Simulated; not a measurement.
# Si2N2O (Sinoite): how G0W0 depends on its starting point, part 2 of 2

How much of the starting functional survives in the G0W0 gap of Si2N2O (Sinoite)?

G0W0 on several functionals, plane waves, PAW. Known limits of the many-body steps: not at the basis limit.

So far. Step 2 (G0W0 on LDA): The gap on the mesh goes from 4.94 eV to 6.89 eV, a correction of +1.95 eV. Between the two edge states, bare exchange in place of the xc potential would open the gap by 9.06 eV, and correlation takes back 7.11 eV.

In doubt: masses and optical values from hybrid runs of this build are listed as unsure (steps 3, 4), which bears on the screening that GW takes from such a start.

## 3. G0W0 on HSE06

The same correction from a different start measures what one shot leaves open.

This step: G0W0 on HSE06, plane waves, PAW; PAW set soft_1.

input.yaml

```yaml
crystal:
  lattice:
    - [4.4345, -2.7465, 0.0]
    - [4.4345, 2.7465, 0.0]
    - [0.0, 0.0, 4.849]
  atoms:
    - { symbol: Si, position: [0.0268637667, 0.3273850703, 0.2756089553] }
    - { symbol: Si, position: [0.9731362333, 0.6726149297, 0.7756089553] }
    - { symbol: Si, position: [0.6726149297, 0.9731362333, 0.2756089553] }
    - { symbol: Si, position: [0.3273850703, 0.0268637667, 0.7756089553] }
    - { symbol: "N", position: [0.0959594669, 0.3430010005, 0.6197741386] }
    - { symbol: "N", position: [0.9040405331, 0.6569989995, 0.1197741386] }
    - { symbol: "N", position: [0.6569989995, 0.9040405331, 0.6197741386] }
    - { symbol: "N", position: [0.3430010005, 0.0959594669, 0.1197741386] }
    - { symbol: O, position: [0.7922063002, 0.2077936998, 0.2252338121] }
    - { symbol: O, position: [0.2077936998, 0.7922063002, 0.7252338121] }
kpoints:
  mp_grid: { grid: [4, 4, 4] }
hamiltonian:
  xc: hse06
  pseudopotentials: { kind: paw, paw: { folder: soft_1 } }
scf:
  occupations: { method: fixed }
gw:
  n_empty_bands: 301
  ecut_chi: 108
  qp_bands: [v3, c3]
  qp_kpoints: band_edges
  screening: { model: contour_deformation }
```

Run with:

```sh
$ dft run input.yaml --threads 3 --pin off --max-ram 92160MiB --backend cuda --events-out ev --progress --plain --runs-dir out --devices 1 --max-vram 13GiB
```

Numbers of over 12 decimals in the logs are rounded to 6 here.

The log of the run:

```text
GPUs: using 1 of 1 available (devices: 1).
[...]
davidson cushion auto → on  (no smearing: the cushion is to keep the highest requested band from converging to the state above it; pin scf.eigensolver.cushion to override)
[...]
GPU FFT provider: cuFFT
GPU libraries: cuBLAS 13.8.2, cuFFT 12.4.0, cuSOLVER 12.3.4
Crystal: 10 atoms, lattice volume = 118.115 Å³
Basis set: ecut = 420 eV, 2291 PW (Γ)
Bands: 34, of which v1, the nominal top of the filled ones, is band 24 counted from 1 (23 counted from 0)
Symmetry: 4 space group operations
[...]
k-points: 21 of 64 (time reversal used)
[...]
GPU buffer pool allocated for 46656 grid points (all kernels)
[...]
SCF iter   1: F=—  HF=-5233.923059 eV  |F-HF|=—  |Δ(HF+E_count)|=         —  Δρ=1.49e-1  dr2=2.82e1  ethr=1.00e-1  ⟨swp⟩=5.1  Hψ=2672  notcnv=0
[...]
SCF iter   6: F=-5225.241911 eV  HF=-5225.242713 eV  |F-HF|=8.02e-4  |Δ(HF+E_count)|=   9.00e-4  Δρ=1.34e-3  dr2=1.29e-3  ethr=7.42e-6  ⟨swp⟩=4.0  Hψ=2407  notcnv=0
SCF 1 stopped early in 6 iterations: F = -5225.241911 eV  dr2 = 1.29e-3
[...]
GPU FFT provider: cuFFT
GPU libraries: cuBLAS 13.8.2, cuFFT 12.4.0, cuSOLVER 12.3.4
[...]
GPU buffer pool allocated for 46656 grid points (all kernels)
[...]
Frozen-core exchange: fock
[...]
Internal energy: -5227.296996 eV  (E = F + TS)
E sigma→0 (E₀):  -5227.296996 eV
Fermi energy:    4.501034 eV
[...]
--- Band table (eV; the first three rows and the last of 21) ---
  k-point 0: bands = [... 20 lower, 2.6638, 3.3347, 3.6463, 4.5010, 11.1242, 12.6349, 12.6909, 13.5136, ... 2 higher]
  k-point 1: bands = [... 20 lower, 2.5600, 3.2148, 3.8585, 4.4249, 11.8443, 12.6376, 13.1074, 13.2220, ... 2 higher]
  k-point 2: bands = [... 20 lower, 2.9350, 2.9350, 4.2444, 4.2444, 11.9883, 11.9883, 12.6543, 12.6543, ... 2 higher]
  k-point 20: bands = [... 20 lower, 2.7220, 2.7220, 3.8300, 3.8300, 12.2268, 12.2268, 13.2337, 13.2337, ... 2 higher]
  guard bands above this table: 4 of the run's 34 bands. The solve was not asked for them (output.publish_guard_bands: true or output.eigenvalues: true publishes all)
[...]
0    22      3.3347   -21.3167     3.0619   -17.7236  0.8221     2.8017     2.8035  root
     0    23      3.6463   -21.6493     3.0080   -18.1373  0.8244     3.1407     3.1423  root
     0    24      4.5010   -22.3283     3.0227   -18.8857  0.8253     4.0801     4.0811  root
     0    25     11.1242    -7.0384    -3.5005   -11.1004  0.8681    11.6871    11.6857  root
     0    26     12.6349    -5.7731    -3.8839   -10.3845  0.8635    13.3650    13.3623  root
     0    27     12.6909    -8.8181    -4.0065   -13.8159  0.8537    13.6872    13.6822  root
     1    22      3.2148   -21.4197     3.0768   -17.8129  0.8225     2.6830     2.6848  root
     1    23      3.8585   -22.0312     3.0497   -18.5060  0.8242     3.3817     3.3831  root
[...]
20    24      3.8300   -21.5171     2.9633   -18.0731  0.8240     3.3479     3.3493  root
    20    25     12.2268    -7.8410    -3.9597   -12.7050  0.8582    13.1352    13.1312  root
    20    26     12.2268    -7.8410    -3.9597   -12.7050  0.8582    13.1352    13.1312  root
    20    27     13.2337    -7.1721    -4.0941   -12.1315  0.8569    14.1030    14.0991  root
[key lines of the parts left out:]
Free energy (F): -5227.296996 eV
```

Wall time 94 s (1 × NVIDIA H100 80GB HBM3 (shared by 6 runs) with 3 threads of AMD EPYC 7R13 (Zen 3), shared host); peak memory 2 GiB.

This step gave:

| Quantity | Value |
| --- | --- |
| bands summed | 325 |
| RPA ε∞ on this mesh (eigenvalues) | 2.611, 2.812, 2.911 |
| plane waves in the screening matrix | 291 |
| q-points in the mesh | 64 |
| G0W0 gap on the mesh | 7.605 eV |
| k of the valence top | 0, 0, 0 |
| k of the conduction bottom | 0, 0, 0 |
| starting gap on the mesh | 6.623 eV |
| Z at the valence top | 0.8253 |
| Z at the conduction bottom | 0.8681 |
| least direct G0W0 gap on the computed points | 7.605 eV |

Against the run with 4×4×4 mesh, 301 empty bands, screening to 108 eV, PAW set soft_1 files on LDA, the gap moves by +0.71 eV, while the start moved by +1.68 eV.

## 4. G0W0 on PBE0

This step: G0W0 on PBE0, plane waves, PAW; PAW set soft_1.

input.yaml, as its differences from that of step 3:

```diff
@@ -19,3 +19,3 @@
 hamiltonian:
-  xc: hse06
+  xc: pbe0
   pseudopotentials: { kind: paw, paw: { folder: soft_1 } }
```

The log of the run:

```text
GPUs: using 1 of 1 available (devices: 1).
[...]
GPU FFT provider: cuFFT
GPU libraries: cuBLAS 13.8.2, cuFFT 12.4.0, cuSOLVER 12.3.4
Crystal: 10 atoms, lattice volume = 118.115 Å³
Basis set: ecut = 420 eV, 2291 PW (Γ)
Bands: 34, of which v1, the nominal top of the filled ones, is band 24 counted from 1 (23 counted from 0)
Symmetry: 4 space group operations
[...]
k-points: 21 of 64 (time reversal used)
[...]
1    22      2.8106   -21.4291     2.9592   -18.2264  0.8310     2.5668     2.5672  root
     1    23      3.4548   -22.0449     2.9387   -18.9223  0.8325     3.2708     3.2710  root
[...]
20    24      3.4286   -21.5265     2.8512   -18.4837  0.8323     3.2369     3.2371  root
    20    25     12.6020    -7.8316    -3.8569   -12.3218  0.8649    13.2370    13.2353  root
    20    26     12.6020    -7.8316    -3.8569   -12.3218  0.8649    13.2370    13.2353  root
    20    27     13.6117    -7.1569    -3.9846   -11.7375  0.8638    14.2094    14.2077  root
[key lines of the parts left out:]
Free energy (F): -5228.453735 eV
Fermi energy:    4.102722 eV
```

Run time: 2.1 min. Hardware: 1 × NVIDIA H100 80GB HBM3 (shared by 6 runs) with 3 threads; peak memory 2 GiB.

Numbers from this step:

```
bands summed                                 : 325
RPA ε∞ on this mesh (eigenvalues)            : 2.526, 2.709, 2.800
plane waves in the screening matrix          : 291
G0W0 gap on the mesh                         : 7.805 eV
k of the valence top                         : 0, 0, 0
k of the conduction bottom                   : 0, 0, 0
starting gap on the mesh                     : 7.375 eV
least direct G0W0 gap on the computed points : 7.805 eV
```

Against the run with 4×4×4 mesh, 301 empty bands, screening to 108 eV, PAW set soft_1 files on HSE06, the gap moves by +0.20 eV, while the start moved by +0.75 eV.

## 5. The starts together

All on the 4×4×4 mesh with 301 empty bands and screening to 108 eV. Times are wall times on 1 × NVIDIA H100 80GB HBM3 (shared by 6 runs) with 3 threads of AMD EPYC 7R13 (Zen 3), shared host, good to a factor of about two.

```csv
start,starting gap (eV),shift (eV),G0W0 gap (eV),RPA ε∞ (harmonic mean),"Z (valence, conduction)",time
LDA,4.94,+1.95,6.89,3.25,"0.80, 0.84",50 s
HSE06,6.62,+0.98,7.60,2.77,"0.83, 0.87",94 s
PBE0,7.38,+0.43,7.80,2.67,"0.83, 0.87",2.1 min
```

How the two edges are built up, in eV (the quasiparticle level is the starting level plus Σx plus Σc less Vxc):

```csv
run,edge,start,Σx,Σc,Vxc,Z,QP
LDA,valence top,5.21,-22.25,3.32,-18.07,0.80,4.35
LDA,conduction bottom,10.15,-7.48,-3.78,-12.35,0.84,11.24
HSE06,valence top,4.50,-22.33,3.02,-18.89,0.83,4.08
HSE06,conduction bottom,11.12,-7.04,-3.50,-11.10,0.87,11.69
PBE0,valence top,4.10,-22.34,2.91,-19.29,0.83,3.97
PBE0,conduction bottom,11.48,-7.01,-3.41,-10.72,0.87,11.78
```

For a hybrid start, Vxc holds its share of exact exchange.

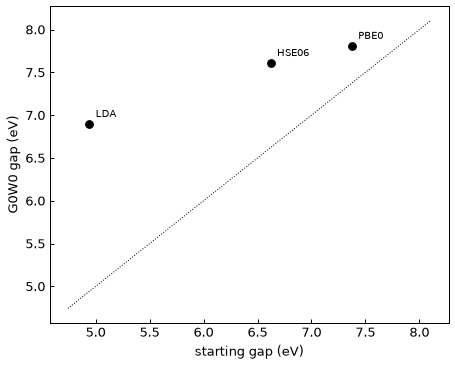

G0W0 gap against starting gap; on the dotted line the correction would vanish.

## 6. Results

* G0W0@LDA: 6.89 eV (start 4.94 eV)
* G0W0@HSE06: 7.60 eV (start 6.62 eV)
* G0W0@PBE0: 7.80 eV (start 7.38 eV)
* known limits: not at the basis limit

The starting gaps span 2.43 eV and the G0W0 gaps 0.91 eV. Between LDA and PBE0, 0.91 eV of the 2.43 eV survives, 38 %. PBE0 screens less than LDA (ε∞ 2.67 against 3.25). Of the 0.91 eV by which its G0W0 gap is higher, the correlation part gives +0.79 eV, and exchange with the one-particle terms, which follow the orbitals, +0.13 eV. The smallest correction, +0.43 eV, is on PBE0, the start nearest to reproducing itself. Bands and cutoff are finite, so the gap is not at the basis limit. The miss can reach some tenths of an eV and take either sign; the mesh is an error of its own.

[Paths, hosts, dates, memory and timing lines, banners, echoed tables and standing remarks are left out of the program output.]

[Logs are printed without paths, hosts, clocks, repeated set-up lines and the standing remarks that a program may print on its own settings, such as how far it seeks lower states.]

[Runs of the session that timed out or met a known fault of the program may be left out.]

[Cells called generated may have been cut or substituted from an entry of the Crystallography Open Database or the Materials Project.]

[Hosts, paths, dates, database ids (printed as entryN), source tags and the programs' standing remarks are cut or masked in the printed files.]
